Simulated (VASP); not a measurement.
# Magnetic order in a calculation of EuCd₂Sb₂

EuCd₂Sb₂, trigonal, space group P3̄m1 (No. 164). Collinear spins, PBE+U in VASP. Red arrows stand for moments up, blue ones for moments down; the arrows' direction in space is only a way to draw them. Other atoms are drawn small. Thin lines mark a cell that repeats in the calculation.

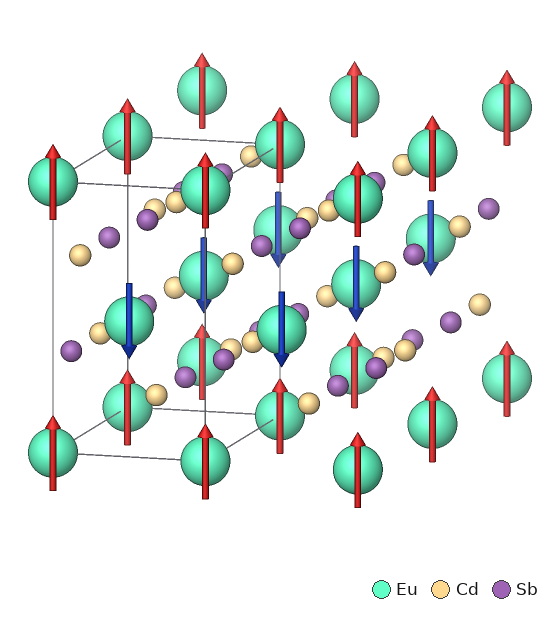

The Eu atoms carry 6.75 μB each, as VASP attributes them to the atoms. Counted once each, as many moments point up as down, so the order is antiferromagnetic; the picture shows some atoms more than once. Seen from any one Eu atom, of the 6 Eu at 4.74 Å, 2 are parallel and 4 antiparallel. One run doesn't tell whether another order has a lower energy.

Cost of the run (VASP, SCF, PBE+U, spin-polarised, EuCd2Sb2, 10 atoms, k-mesh 8×4×6, cutoff 420 eV): 20 min of wall time on 4 MPI ranks of Intel Xeon Platinum 8375C at 2.90GHz (Ice Lake), shared host.
